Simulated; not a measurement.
## TaMo$_{15}$S$_{32}$: single-point calculation (part 1 of 3)

- system: TaMo$_{15}$S$_{32}$ (defect cell, 48 atoms in the cell)
- method: DFT PBE, scalar-relativistic, plane waves, PAW, spin-polarised

The structure derives from a Materials Project entry.

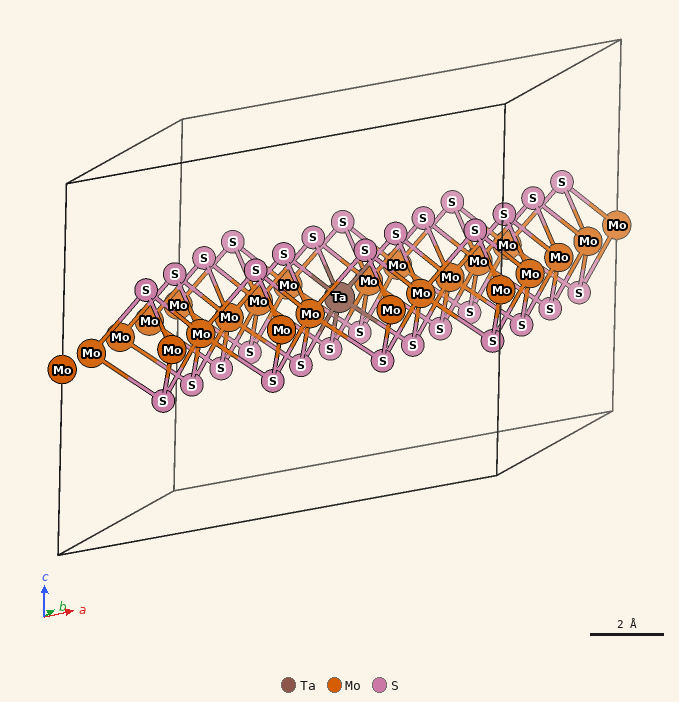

Fig. 1: The structure (ball-and-stick view of the cell of the calculation, with the vacuum cut short, seen slightly off an axis). An atom can appear more than once, as a periodic image. Near neighbours in the periodic cell (some may lie outside the picture): Ta has 6 S at 2.45 Å; Mo has 6 S at 2.40 to 2.42 Å; S has 2 Mo at 2.41 to 2.42 Å and 1 Ta at 2.45 Å; S has 3 Mo at 2.40 to 2.41 Å.

The input:
```yaml
crystal:
  lattice:
    - [6.368252, 11.030136, 0.0]
    - [12.736504, 0.0, 0.0]
    - [1.592063, 2.757534, -17.3346]
  atoms:
    - { symbol: Ta, position: [0.4998826781, 0.4998606673, 0.0001751144], spin: 0.2 }
    - { symbol: Mo, position: [0.7517460419, 0.4994453206, 0.0001470514] }
    - { symbol: Mo, position: [0.7517119508, 0.2485090625, 0.0001245419] }
    - { symbol: Mo, position: [-9.05056e-05, -1.0966e-06, 9.03951e-05] }
    - { symbol: Mo, position: [0.2497663752, 0.0003389395, 8.48056e-05] }
    - { symbol: Mo, position: [0.4999031899, -0.0001480968, 6.43913e-05] }
    - { symbol: Mo, position: [0.7497816064, 0.0001935015, 6.5521e-05] }
    - { symbol: Mo, position: [0.2484087311, 0.7518345786, 0.0001207516] }
    - { symbol: Mo, position: [0.4995467215, 0.7516399787, 0.0001462355] }
    - { symbol: Mo, position: [0.7498578772, 0.7496006307, 9.51675e-05] }
    - { symbol: Mo, position: [4.63e-06, 0.4997543369, 0.0001112833] }
    - { symbol: Mo, position: [0.2484539685, 0.4994877063, 0.0001121458] }
    - { symbol: Mo, position: [0.0005323951, 0.2495420607, 9.81364e-05] }
    - { symbol: Mo, position: [0.2498041261, 0.2495793048, 7.07865e-05] }
    - { symbol: Mo, position: [0.499524251, 0.2484036258, 8.50646e-05] }
    - { symbol: Mo, position: [0.000340855, 0.7497286193, 9.31187e-05] }
    - { symbol: S, position: [0.6925139372, 0.4149279868, 0.9096064494], spin: 0.2 }
    - { symbol: S, position: [0.9399383453, 0.4162556749, 0.9102522706] }
    - { symbol: S, position: [0.939893179, 0.1659665245, 0.9102146846] }
    - { symbol: S, position: [0.1883646711, 0.9175204181, 0.9102079339] }
    - { symbol: S, position: [0.4389520491, 0.9172357957, 0.9101869344] }
    - { symbol: S, position: [0.6892112578, 0.9164020748, 0.9102107776] }
    - { symbol: S, position: [0.9390145121, 0.9165456299, 0.9102345784] }
    - { symbol: S, position: [0.4374650591, 0.669902833, 0.909657164], spin: 0.2 }
    - { symbol: S, position: [0.6890239698, 0.6664361568, 0.9103443932] }
    - { symbol: S, position: [0.9390938223, 0.6665387282, 0.9102652857] }
    - { symbol: S, position: [0.1884214645, 0.4162983912, 0.9101835801] }
    - { symbol: S, position: [0.4374805903, 0.4148816238, 0.9096145667], spin: 0.2 }
    - { symbol: S, position: [0.1892237675, 0.1664628148, 0.9099626865] }
    - { symbol: S, position: [0.439000635, 0.1657833515, 0.9101400371] }
    - { symbol: S, position: [0.6890414355, 0.1665973933, 0.9103238664] }
    - { symbol: S, position: [0.189101131, 0.6666032701, 0.9103263289] }
    - { symbol: S, position: [0.8950482095, 0.4162171602, 0.0899896938] }
    - { symbol: S, position: [0.1435117834, 0.4162308811, 0.0899882247] }
    - { symbol: S, position: [0.1441995105, 0.1664621582, 0.0901871133] }
    - { symbol: S, position: [0.3939684579, 0.9173900421, 0.0900070013] }
    - { symbol: S, position: [0.6442432237, 0.9164586291, 0.0899153084] }
    - { symbol: S, position: [0.8940505504, 0.9165585492, 0.0899221659] }
    - { symbol: S, position: [0.1433689391, 0.9176077128, 0.0899858252] }
    - { symbol: S, position: [0.6441682811, 0.666488367, 0.0899264532] }
    - { symbol: S, position: [0.8941773084, 0.6665849814, 0.0899280636] }
    - { symbol: S, position: [0.1441721276, 0.666612149, 0.0898817965] }
    - { symbol: S, position: [0.3921869932, 0.4147868101, 0.0906461187], spin: 0.2 }
    - { symbol: S, position: [0.6473207906, 0.4148778479, 0.0907450174], spin: 0.2 }
    - { symbol: S, position: [0.3940521169, 0.1657326201, 0.0899813968] }
    - { symbol: S, position: [0.6441650081, 0.1665148973, 0.0898457163] }
    - { symbol: S, position: [0.8949872067, 0.1659184691, 0.0899988175] }
    - { symbol: S, position: [0.3921561735, 0.669966939, 0.0906916607], spin: 0.2 }
magnetization:
  spin_polarized: true
basis:
  ecutwfc: 420
  fft_grid_basis: typed
kpoints:
  mp_grid: { grid: [1, 1, 1] }
hamiltonian:
  xc: pbe
  pseudopotentials: { kind: paw }
scf:
  occupations: { method: gaussian, width: 0.05 }
output:
  forces: true
  stress: false
  eigenvalues: true
  bader: true
  write_density: true
  volumetric_format: npy
  populations: true
```

Launch command:
```bash
dft run input.yaml --threads 4 --pin off --max-ram 10240MiB --backend cpu --events-out ev --progress --plain --runs-dir out
```

What the program printed:
```
Engine: dft, aarch64-unknown-linux-gnu
Pseudopotentials: kind: paw
Pseudopotential: Ta, paw, valence charge 13, recommended cutoff 420 eV (normal), Ta.paw
Pseudopotential: Mo, paw, valence charge 14, recommended cutoff 420 eV (normal), Mo.paw
Pseudopotential: S, paw, valence charge 6, recommended cutoff 420 eV (normal), S.paw
Functional definition: PBE
  parameter kappa = 0.804
  parameter beta = 0.06672455060314922
  exchange = pbe_x(kappa = kappa, mu = beta*pi^2/3)
  correlation = pbe_c(beta = beta)
Crystal: 48 atoms, lattice volume = 2435.258 Å³
Basis set: ecut = 420 eV, 47663 PW (Γ), exchange–correlation on 180×180×240 points (8 copies of the dense FFT grid, shifted against one another)
Bands: 257, of which v1, the nominal top of the filled ones, is band 208 counted from 1 (207 counted from 0)
Symmetry: 1 space group operations
Space group: P1 (ITA 1), of the structure as read, at distance tolerance 1.3e-4 Å
Magnetic group: BNS 1.1 (UNI 1), of the structure as read, at distance tolerance 1.3e-4 Å
k-points: 1
Non-local potential: Ta, projectors of the file, l = 0: 3, l = 1: 2, l = 2: 2, l = 3: 1
Non-local potential: Mo, projectors of the file, l = 0: 3, l = 1: 2, l = 2: 2, l = 3: 1
Non-local potential: S, projectors of the file, l = 0: 2, l = 1: 2, l = 2: 2
PAW form: soft (Blöchl's): semilocal exchange-correlation on the pseudo side does not see the compensation charge
PAW one-centre angular grid: Ta, 590 points (default); XC on 64 Gauss nodes
PAW one-centre angular grid: Mo, 590 points (default); XC on 64 Gauss nodes
PAW one-centre angular grid: S, 110 points (default); XC on 64 Gauss nodes
Initial density: superposition of atomic densities (neutral atoms: chi_scale 0, normalization atom)
Starting moments: Σ|m| = 1.4 μB on 7 of 48 sites
Initial wavefunctions: pseudopotential atomic-orbital guess
Functional: x = pbe(κ = 0.804, μ = 0.2195149727645171), c = pbe(β = 0.06672455060314922)
SCF iter   1: F=—  HF=-113198.257805 eV  |F-HF|=—  |Δ(HF+E_count)|=         —  Δρ=2.54e-2 (↑2.51e-2 ↓2.54e-2)  dr2=9.42e1  dr2_m=4.34e-2  M=0.152 μB ∫|m|=0.195 μB  β_m=0.30  ethr=3.10e-3  ⟨swp⟩=8.0  Hψ=2347  notcnv=0
Mixer restart at iter 1: flushing history
preconditioner: auto → LDOS  [metal: Δε(μ)=0.014 eV  Ē_g=8.568 eV  σ=0.050 eV  W_gap=0.15  n_scr=342 (ndim 8)  ℏωp=12.7 eV  f_vac=0.607  D(μ)=22.16/eV (n_scr^D=94)]
spin=Collinear: LDOS preconditioning applied to the charge; magnetization (m = ρ↑ − ρ↓) channel mixes plain (no charge-response kernel on spin).
SCF iter   2: F=—  HF=-113183.932078 eV  |F-HF|=—  |Δ(HF+E_count)|=    1.43e1  Δρ=1.31e-2 (↑1.29e-2 ↓1.31e-2)  dr2=1.92e1  dr2_m=2.21e-2  M=0.161 μB ∫|m|=0.192 μB  β_m=0.40  ethr=3.10e-3  ⟨swp⟩=3.0  Hψ=1062  notcnv=0  defer=52
SCF iter   3: F=—  HF=-113182.187532 eV  |F-HF|=—  |Δ(HF+E_count)|=    1.74e0  Δρ=6.03e-3 (↑5.99e-3 ↓6.03e-3)  dr2=2.27e0  dr2_m=4.82e-3  M=0.149 μB ∫|m|=0.173 μB  β_m=0.61  ethr=3.10e-3  ⟨swp⟩=2.0  Hψ=778  notcnv=0  defer=52
SCF iter   4: F=—  HF=-113182.434645 eV  |F-HF|=—  |Δ(HF+E_count)|=   2.47e-1  Δρ=1.56e-3 (↑1.55e-3 ↓1.56e-3)  dr2=3.25e-1  dr2_m=4.08e-5  M=0.123 μB ∫|m|=0.142 μB  β_m=0.61  ethr=5.47e-4  ⟨swp⟩=2.0  Hψ=790  notcnv=0  defer=56
SCF iter   5: F=—  HF=-113182.422706 eV  |F-HF|=—  |Δ(HF+E_count)|=   1.19e-2  Δρ=6.55e-4 (↑6.55e-4 ↓6.51e-4)  dr2=5.42e-2  dr2_m=1.33e-5  M=0.117 μB ∫|m|=0.140 μB  β_m=0.63  ethr=7.83e-5  ⟨swp⟩=2.0  Hψ=815  notcnv=0  defer=56
SCF iter   6: F=—  HF=-113182.426914 eV  |F-HF|=—  |Δ(HF+E_count)|=   4.21e-3  Δρ=3.08e-4 (↑3.08e-4 ↓3.06e-4)  dr2=1.39e-2  dr2_m=5.40e-6  M=0.115 μB ∫|m|=0.137 μB  β_m=0.63  ethr=1.31e-5  ⟨swp⟩=2.0  Hψ=802  notcnv=0  defer=56
SCF iter   7: F=—  HF=-113182.426518 eV  |F-HF|=—  |Δ(HF+E_count)|=   3.97e-4  Δρ=1.51e-4 (↑1.51e-4 ↓1.48e-4)  dr2=4.31e-3  dr2_m=4.65e-7  M=0.112 μB ∫|m|=0.134 μB  β_m=0.68  ethr=3.34e-6  ⟨swp⟩=2.0  Hψ=774  notcnv=0  defer=56
SCF iter   8: F=—  HF=-113182.426511 eV  |F-HF|=—  |Δ(HF+E_count)|=   6.50e-6  Δρ=8.01e-5 (↑8.01e-5 ↓7.82e-5)  dr2=8.43e-4  dr2_m=4.15e-7  M=0.108 μB ∫|m|=0.129 μB  β_m=0.68  ethr=1.04e-6  ⟨swp⟩=2.0  Hψ=749  notcnv=0  defer=56
SCF iter   9: F=—  HF=-113182.426667 eV  |F-HF|=—  |Δ(HF+E_count)|=   1.56e-4  Δρ=2.62e-5 (↑2.61e-5 ↓2.62e-5)  dr2=1.33e-4  dr2_m=3.82e-7  M=0.104 μB ∫|m|=0.124 μB  β_m=0.63  ethr=2.03e-7  ⟨swp⟩=2.0  Hψ=765  notcnv=0  defer=56
SCF iter  10: F=—  HF=-113182.426686 eV  |F-HF|=—  |Δ(HF+E_count)|=   1.89e-5  Δρ=1.28e-5 (↑1.28e-5 ↓1.16e-5)  dr2=2.10e-5  dr2_m=3.58e-7  M=0.102 μB ∫|m|=0.121 μB  β_m=0.65  ethr=3.21e-8  ⟨swp⟩=2.0  Hψ=787  notcnv=0  defer=56
SCF iter  11: F=—  HF=-113182.426692 eV  |F-HF|=—  |Δ(HF+E_count)|=   6.15e-6  Δρ=7.61e-6 (↑7.61e-6 ↓6.41e-6)  dr2=6.51e-6  dr2_m=3.33e-7  M=0.099 μB ∫|m|=0.118 μB  β_m=0.64  ethr=5.05e-9  ⟨swp⟩=2.0  Hψ=800  notcnv=0  defer=56
SCF iter  12: F=—  HF=-113182.426698 eV  |F-HF|=—  |Δ(HF+E_count)|=   6.11e-6  Δρ=4.80e-6 (↑3.89e-6 ↓4.80e-6)  dr2=1.09e-6  dr2_m=3.05e-7  M=0.096 μB ∫|m|=0.115 μB  β_m=0.66  ethr=1.57e-9  ⟨swp⟩=2.0  Hψ=803  notcnv=0  defer=56
SCF iter  13: F=—  HF=-113182.426699 eV  |F-HF|=—  |Δ(HF+E_count)|=   1.37e-6  Δρ=3.79e-6 (↑3.57e-6 ↓3.79e-6)  dr2=1.38e-7  dr2_m=2.84e-7  M=0.093 μB ∫|m|=0.111 μB  β_m=0.83  ethr=2.63e-10  ⟨swp⟩=2.5  Hψ=899  notcnv=0  defer=56
SCF iter  14: F=—  HF=-113182.426700 eV  |F-HF|=—  |Δ(HF+E_count)|=   7.38e-7  Δρ=3.60e-6 (↑3.43e-6 ↓3.60e-6)  dr2=9.45e-8  dr2_m=2.67e-7  M=0.090 μB ∫|m|=0.107 μB  β_m=0.92  ethr=3.32e-11  ⟨swp⟩=3.0  Hψ=1096  notcnv=0  defer=56
SCF iter  15: F=—  HF=-113182.426701 eV  |F-HF|=—  |Δ(HF+E_count)|=   8.01e-7  Δρ=3.44e-6 (↑3.18e-6 ↓3.44e-6)  dr2=5.79e-8  dr2_m=2.39e-7  M=0.086 μB ∫|m|=0.102 μB  β_m=0.96  ethr=2.28e-11  ⟨swp⟩=3.0  Hψ=1156  notcnv=0  defer=56
SCF iter  16: F=—  HF=-113182.426702 eV  |F-HF|=—  |Δ(HF+E_count)|=   9.71e-7  Δρ=3.08e-6 (↑3.03e-6 ↓3.08e-6)  dr2=6.61e-8  dr2_m=2.02e-7  M=0.079 μB ∫|m|=0.095 μB  β_m=0.98  ethr=1.40e-11  ⟨swp⟩=3.0  Hψ=1220  notcnv=0  defer=56
SCF iter  17: F=—  HF=-113182.426704 eV  |F-HF|=—  |Δ(HF+E_count)|=   2.43e-6  Δρ=2.47e-6 (↑2.47e-6 ↓2.30e-6)  dr2=1.74e-7  dr2_m=1.13e-7  M=0.061 μB ∫|m|=0.072 μB  β_m=0.99  ethr=1.40e-11  ⟨swp⟩=4.0  Hψ=1570  notcnv=0  defer=56
SCF iter  18: F=—  HF=-113182.426706 eV  |F-HF|=—  |Δ(HF+E_count)|=   2.09e-6  Δρ=1.85e-6 (↑1.85e-6 ↓1.52e-6)  dr2=2.44e-7  dr2_m=3.90e-8  M=0.036 μB ∫|m|=0.043 μB  β_m=0.86  ethr=1.40e-11  ⟨swp⟩=5.0  Hψ=1601  notcnv=0  defer=56
SCF iter  19: F=—  HF=-113182.426707 eV  |F-HF|=—  |Δ(HF+E_count)|=   1.09e-6  Δρ=8.56e-7 (↑8.56e-7 ↓7.43e-7)  dr2=1.46e-7  dr2_m=1.34e-9  M=0.007 μB ∫|m|=0.008 μB  β_m=0.71  ethr=1.40e-11  ⟨swp⟩=5.0  Hψ=1624  notcnv=0  defer=56
SCF iter  20: F=-113182.426708 eV  HF=-113182.426707 eV  |F-HF|=8.22e-8  |Δ(HF+E_count)|=   1.01e-7  Δρ=4.38e-7 (↑4.38e-7 ↓3.64e-7)  dr2=4.14e-8  dr2_m=1.98e-10  M=0.003 μB ∫|m|=0.003 μB  ethr=1.40e-11  ⟨swp⟩=13.0  Hψ=2655  notcnv=0
SCF 1 converged in 20 iterations: F = -113182.426708 eV  dr2 = 4.14e-8
  greatest PAW one-centre occupation: 0.999 electrons in one spin orbital (limit 2), on the Ta atom at site 0 (counted from 0), in its partial waves of l = 0
iteration 20: the least curvature of the free energy that was read at this close is 0.031 (0.139 in the run's own bands): near zero (its residual is 0.006), and the free energy falls along no way that was tried (none was if the reading's last walks met no value under 0.05)
From beside the converged state, stage 1: an SCF sets out from a point there. Its free energy F lies at F - F(close) = +1.176e-4 eV
Initial density: handed on by an earlier stage of this run
Starting moments: Σ|m| = 1.4 μB on 7 of 48 sites; this step starts from the density that it was given
Initial wavefunctions: those handed on with the density
iter 1 solved again at ethr=1.14e-7 eV; its pass at ethr=2.41e-7 eV (dr2=4.75e-4 eV) is discarded
```

Run time: the run behind this (48 atoms in its input) took 12 min of wall time on 4 threads of Arm Neoverse V1, with a peak memory of 3.8 GiB. The host was shared, so the time is rough. The program was a development build.
